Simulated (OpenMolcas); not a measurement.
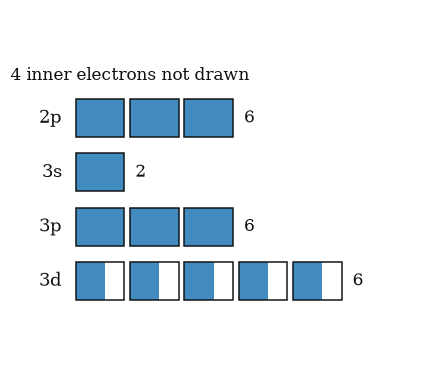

Figure 1. The outer shells of the leading configuration of the lowest level: a box for each of the 2l + 1 orbitals, shaded by the share of the shell that is filled, with the electron count at the right.

# Co³⁺: multiconfigurational calculation (part 1 of 2)

- system: Co³⁺, among 6 point charges of −2 e at 2.1 Å, octahedron (Oh), whose field is part of the energies.
- method: state-averaged CASSCF, active space 6 electrons in the shell 3d, basis ANO-RCC-VDZP, DKH2 scalar Hamiltonian, spin-orbit coupling by RASSI with atomic mean-field integrals (OpenMolcas)

## Input file
```
&GATEWAY
Coord
1

Co 0.0 0.0 0.0
Basis=ANO-RCC-VDZP
Group=XYZ
NoMove
AngMom=0.0 0.0 0.0
AMFI
XField
3 Angstrom 0
2.100000 0.000000 0.000000 -2.000000
0.000000 2.100000 0.000000 -2.000000
0.000000 0.000000 2.100000 -2.000000
&SEWARD
&RASSCF
FileOrb=start.orb
Symmetry=1
Spin=5
nActEl=6 0 0
Inactive=3 6
Ras2=5 0
CIRoot=5 5 1
SDav=5
CIMx=300
Iter=120 100
PrWF=0.3
OrbListing=Nothing
MaxOrb=0
>>> COPY $Project.JobIph JOB001
&RASSCF
FileOrb=start.orb
Symmetry=1
Spin=3
nActEl=6 0 0
Inactive=3 6
Ras2=5 0
CIRoot=45 45 1
SDav=45
CIMx=300
Iter=120 100
PrWF=0.3
OrbListing=Nothing
MaxOrb=0
>>> COPY $Project.JobIph JOB002
&RASSCF
FileOrb=start.orb
Symmetry=1
Spin=1
nActEl=6 0 0
Inactive=3 6
Ras2=5 0
CIRoot=50 50 1
SDav=50
CIMx=300
Iter=120 100
PrWF=0.3
OrbListing=Nothing
MaxOrb=0
>>> COPY $Project.JobIph JOB003
&RASSI
NrOfJobIphs=3 5 45 50
1 2 3 4 5
1 2 3 4 5 6 7 8 9 10 11 12 13 14 15 16 17 18 19 20 21 22 23 24 25 26 27
28 29 30 31 32 33 34 35 36 37 38 39 40 41 42 43 44 45
1 2 3 4 5 6 7 8 9 10 11 12 13 14 15 16 17 18 19 20 21 22 23 24 25 26 27
28 29 30 31 32 33 34 35 36 37 38 39 40 41 42 43 44 45 46 47 48 49 50
IphNames
JOB001
JOB002
JOB003
EJob
SpinOrbit
DIPRint=1.0
SOCoupling=1000.0
Subsets=2
Property=9
'ANGMOM' 1 'ANGMOM' 2 'ANGMOM' 3 'MLTPL  1' 1 'MLTPL  1' 2 'MLTPL  1' 3
'AMFI' 1 'AMFI' 2 'AMFI' 3
SOProperty=3
'ANGMOM' 1 'ANGMOM' 2 'ANGMOM' 3
```

The file start.orb holds starting orbitals from an earlier step. A driver script formed the levels outside the program, from RASSI's spin-orbit matrix and the active-space energies, averaged over the components of each term or state.

Hardware: 1 thread of Intel Xeon (Emerald Rapids), 192 GiB of memory available, shared host.

Command:
```bash
OMP_NUM_THREADS=1 MOLCAS_MEM=1689 MOLCAS_PROJECT=a pymolcas a.inp > a.log  # once for each step of the input, in one work folder
```

## The program's output (extracts)
```
--- SEWARD ---
Basis set label: CO.ANO-RCC...5S4P2D1F.

      Electronic valence basis set:
      ------------------
      Associated Effective Charge  27.000000 au
      Associated Actual Charge     27.000000 au
      Nuclear Model: Point charge

      Shell  nPrim  nBasis  Cartesian Spherical Contaminant
         s      21       5        X
         p      15       4        X
         d      10       2                 X
         f       6       1                 X
                  Relativistic Douglas-Kroll-Hess integrals:
                    - DKH order of Hamiltonian: 2
                    - DKH order of Properties : 0
                  Atomic mean-field integrals
--- RASSCF ---
Wave function specifications:
      -----------------------------

      Number of closed shell electrons          18
      Number of electrons in active shells       6
      Max number of holes in RAS1 space          0
      Max nr of electrons in RAS3 space          0
      Number of inactive orbitals                9
      Number of active orbitals                  5
      Number of secondary orbitals              20
      Spin quantum number                      2.0
      State symmetry                             1
Orbital specifications:
      -----------------------

      Symmetry species                           1   2
                                                ag  au
      Frozen orbitals                            0   0
      Inactive orbitals                          3   6
      Active orbitals                            5   0
      RAS1 orbitals                              0   0
      RAS2 orbitals                              5   0
      RAS3 orbitals                              0   0
      Secondary orbitals                         7  13
      Deleted orbitals                           0   0
      Number of basis functions                 15  19
      Number of CSFs                             5
      Number of root(s) required                 5
      Iter CI   SX   CI       RASSCF       Energy    max ROT     max BLB   max BLB  Level Ln srch  Step   QN
          iter iter root      energy       change     param      element    value   shift minimum  type update
 Nr of preliminary CI iterations:   1
      Total energies have been shifted. Add                -1000.00 au
        1   1    6    0  -398.58336842    0.00E+00  -1.66E-01*   6  13 1  5.04E-01*  0.15   0.00    SX    NO
        2   1    5    0  -398.87425555   -2.91E-01*  4.64E-02    4  10 2  3.28E-01*  0.60   0.00    SX    NO
        3   1    5    0  -398.91286196   -3.86E-02* -2.11E-02    6  12 2 -7.53E-02*  0.42   0.00    SX    NO
        4   1    5    0  -398.91701862   -4.16E-03*  8.25E-03    6  12 2  4.20E-02*  0.49   0.00    SX    NO
        5   1    5    0  -398.91781738   -7.99E-04* -2.43E-03    6  12 2 -1.55E-02*  0.46   0.71    QN   YES
        6   1    3    0  -398.91797931   -1.62E-04* -1.09E-04    8  15 1  3.03E-04*  0.47   1.01    QN   YES
        7   1    3    0  -398.91797943   -1.11E-07*  3.88E-05    8  15 1  7.43E-05   0.47   1.35    QN   YES
        8   1    3    0  -398.91797944   -9.02E-09   1.51E-06    4  11 1 -3.91E-06   0.47   1.01    QN   YES
      Convergence after  8 iterations
        9   1    3    0  -398.91797944   -3.07E-11   1.51E-06    6  12 2 -1.30E-06   0.47   1.01    QN   YES
      Natural orbitals and occupation numbers for root  1
      sym 1:   2.000000   1.000000   1.000000   1.000000   1.000000
      Natural orbitals and occupation numbers for root  2
      sym 1:   1.000000   2.000000   1.000000   1.000000   1.000000
      Natural orbitals and occupation numbers for root  3
      sym 1:   1.000000   1.000000   1.000000   2.000000   1.000000
::    RASSCF root number  1 Total energy:  -1398.92352089
::    RASSCF root number  2 Total energy:  -1398.92352089
::    RASSCF root number  3 Total energy:  -1398.92352089
::    RASSCF root number  4 Total energy:  -1398.90966725
::    RASSCF root number  5 Total energy:  -1398.90966725
--- RASSCF ---
Wave function specifications:
      -----------------------------

      Number of closed shell electrons          18
      Number of electrons in active shells       6
      Max number of holes in RAS1 space          0
      Max nr of electrons in RAS3 space          0
      Number of inactive orbitals                9
      Number of active orbitals                  5
      Number of secondary orbitals              20
      Spin quantum number                      1.0
      State symmetry                             1
Orbital specifications:
      -----------------------

      Symmetry species                           1   2
                                                ag  au
      Frozen orbitals                            0   0
      Inactive orbitals                          3   6
      Active orbitals                            5   0
      RAS1 orbitals                              0   0
      RAS2 orbitals                              5   0
      RAS3 orbitals                              0   0
      Secondary orbitals                         7  13
      Deleted orbitals                           0   0
      Number of basis functions                 15  19
      Number of CSFs                            45
      Number of root(s) required                45
      Iter CI   SX   CI       RASSCF       Energy    max ROT     max BLB   max BLB  Level Ln srch  Step   QN
          iter iter root      energy       change     param      element    value   shift minimum  type update
 Nr of preliminary CI iterations:   1
      Total energies have been shifted. Add                -1000.00 au
        1   1    3    0  -398.73873263    0.00E+00  -8.06E-03    8  15 1 -2.17E-02*  0.47   0.00    SX    NO
        2   1    5    0  -398.73944333   -7.11E-04*  1.57E-03    4  10 2 -1.67E-02*  0.45   0.00    SX    NO
        3   1    4    0  -398.73952505   -8.17E-05*  1.16E-03    4  10 2  3.25E-03*  0.45   0.00    SX    NO
        4   1    4    0  -398.73953758   -1.25E-05* -3.80E-04    4  10 2 -2.36E-03*  0.45   0.00    SX    NO
        5   1    4    0  -398.73953974   -2.16E-06* -1.36E-04    4  10 2  7.91E-04*  0.45   0.70    QN   YES
        6   1    3    0  -398.73954023   -4.85E-07* -6.66E-06    4  10 2 -3.25E-05   0.45   1.01    QN   YES
        7   1    3    0  -398.73954023   -1.23E-09  -1.82E-06    4  10 2 -9.36E-06   0.45   1.30    QN   YES
      Convergence after  7 iterations
        8   1    3    0  -398.73954023   -7.44E-11  -1.82E-06    8  15 1  2.18E-07   0.45   1.30    QN   YES
      Natural orbitals and occupation numbers for root  1
      sym 1:   1.712068   0.521620   1.585135   1.314117   0.867059
      Natural orbitals and occupation numbers for root  2
      sym 1:   1.712071   0.521546   1.585187   1.314058   0.867138
      Natural orbitals and occupation numbers for root  3
      sym 1:   0.356448   1.703343   1.196042   1.703195   1.040972
::    RASSCF root number  1 Total energy:  -1398.81102828
::    RASSCF root number  2 Total energy:  -1398.81102828
::    RASSCF root number  3 Total energy:  -1398.81102828
::    RASSCF root number  4 Total energy:  -1398.80671358
::    RASSCF root number  5 Total energy:  -1398.80671358
::    RASSCF root number  6 Total energy:  -1398.80671358
::    RASSCF root number  7 Total energy:  -1398.80098779
::    RASSCF root number  8 Total energy:  -1398.80098779
::    RASSCF root number  9 Total energy:  -1398.80098779
::    RASSCF root number 10 Total energy:  -1398.79774782
::    RASSCF root number 11 Total energy:  -1398.79774782
::    RASSCF root number 12 Total energy:  -1398.79012670
::    RASSCF root number 13 Total energy:  -1398.79012670
::    RASSCF root number 14 Total energy:  -1398.79012670
::    RASSCF root number 15 Total energy:  -1398.78433684
::    RASSCF root number 16 Total energy:  -1398.78433684
::    RASSCF root number 17 Total energy:  -1398.78433684
::    RASSCF root number 18 Total energy:  -1398.78038050
::    RASSCF root number 19 Total energy:  -1398.78026012
::    RASSCF root number 20 Total energy:  -1398.78026012
::    RASSCF root number 21 Total energy:  -1398.78026012
::    RASSCF root number 22 Total energy:  -1398.77584818
::    RASSCF root number 23 Total energy:  -1398.77584818
::    RASSCF root number 24 Total energy:  -1398.77584818
::    RASSCF root number 25 Total energy:  -1398.76979966
::    RASSCF root number 26 Total energy:  -1398.76979966
::    RASSCF root number 27 Total energy:  -1398.76410262
::    RASSCF root number 28 Total energy:  -1398.76369619
::    RASSCF root number 29 Total energy:  -1398.76369619
::    RASSCF root number 30 Total energy:  -1398.76369619
--- RASSCF ---
Wave function specifications:
      -----------------------------

      Number of closed shell electrons          18
      Number of electrons in active shells       6
      Max number of holes in RAS1 space          0
      Max nr of electrons in RAS3 space          0
      Number of inactive orbitals                9
      Number of active orbitals                  5
      Number of secondary orbitals              20
      Spin quantum number                      0.0
      State symmetry                             1
Orbital specifications:
      -----------------------

      Symmetry species                           1   2
                                                ag  au
      Frozen orbitals                            0   0
      Inactive orbitals                          3   6
      Active orbitals                            5   0
      RAS1 orbitals                              0   0
      RAS2 orbitals                              5   0
      RAS3 orbitals                              0   0
      Secondary orbitals                         7  13
      Deleted orbitals                           0   0
      Number of basis functions                 15  19
      Number of CSFs                            50
      Number of root(s) required                50
      Iter CI   SX   CI       RASSCF       Energy    max ROT     max BLB   max BLB  Level Ln srch  Step   QN
          iter iter root      energy       change     param      element    value   shift minimum  type update
 Nr of preliminary CI iterations:   1
      Total energies have been shifted. Add                -1000.00 au
        1   1    3    0  -398.65072379    0.00E+00  -3.45E-03    7  14 1 -8.68E-03*  0.45   0.00    SX    NO
        2   1    4    0  -398.65089972   -1.76E-04* -7.17E-04    4  10 2 -8.46E-03*  0.44   0.00    SX    NO
        3   1    4    0  -398.65092073   -2.10E-05* -5.12E-04    4  10 2  1.75E-03*  0.44   0.00    SX    NO
        4   1    4    0  -398.65092409   -3.36E-06*  1.76E-04    4  10 2 -1.24E-03*  0.44   0.00    SX    NO
        5   1    4    0  -398.65092470   -6.06E-07* -6.25E-05    4  10 2  4.33E-04*  0.44   0.70    QN   YES
        6   1    3    0  -398.65092484   -1.42E-07*  2.56E-06    4  10 2 -1.60E-05   0.44   1.01    QN   YES
        7   1    3    0  -398.65092484   -2.78E-10  -7.07E-07    4  10 2 -4.48E-06   0.44   1.32    QN   YES
      Convergence after  7 iterations
        8   1    3    0  -398.65092484   -1.75E-11  -7.07E-07    8  15 1  5.61E-08   0.44   1.32    QN   YES
      Natural orbitals and occupation numbers for root  1
      sym 1:   1.861389   0.207917   1.861389   1.861389   0.207917
      Natural orbitals and occupation numbers for root  2
      sym 1:   1.911086   0.734809   1.608084   0.455887   1.290135
      Natural orbitals and occupation numbers for root  3
      sym 1:   1.913705   0.501802   1.552904   1.342744   0.688846
::    RASSCF root number  1 Total energy:  -1398.76208959
::    RASSCF root number  2 Total energy:  -1398.75547746
::    RASSCF root number  3 Total energy:  -1398.75547746
::    RASSCF root number  4 Total energy:  -1398.75547746
::    RASSCF root number  5 Total energy:  -1398.74900267
::    RASSCF root number  6 Total energy:  -1398.74900267
::    RASSCF root number  7 Total energy:  -1398.74900267
::    RASSCF root number  8 Total energy:  -1398.74135565
::    RASSCF root number  9 Total energy:  -1398.74135565
::    RASSCF root number 10 Total energy:  -1398.73924604
::    RASSCF root number 11 Total energy:  -1398.73815453
::    RASSCF root number 12 Total energy:  -1398.73811989
::    RASSCF root number 13 Total energy:  -1398.73811989
::    RASSCF root number 14 Total energy:  -1398.73811989
::    RASSCF root number 15 Total energy:  -1398.73492370
::    RASSCF root number 16 Total energy:  -1398.73492370
::    RASSCF root number 17 Total energy:  -1398.73492370
::    RASSCF root number 18 Total energy:  -1398.73056860
::    RASSCF root number 19 Total energy:  -1398.73056860
::    RASSCF root number 20 Total energy:  -1398.72418471
::    RASSCF root number 21 Total energy:  -1398.72418471
::    RASSCF root number 22 Total energy:  -1398.72418471
::    RASSCF root number 23 Total energy:  -1398.70102117
::    RASSCF root number 24 Total energy:  -1398.69349015
::    RASSCF root number 25 Total energy:  -1398.69349015
::    RASSCF root number 26 Total energy:  -1398.69349015
::    RASSCF root number 27 Total energy:  -1398.68125140
::    RASSCF root number 28 Total energy:  -1398.68125140
::    RASSCF root number 29 Total energy:  -1398.65439428
::    RASSCF root number 30 Total energy:  -1398.65198732
```

(Continued in part 2.) Outcome of the run: converged.

The OpenMolcas run behind this needed 23 s (wall time) on one thread of Intel Xeon Platinum 8559C (Emerald Rapids). The machine was shared with other jobs, which can slow a run.
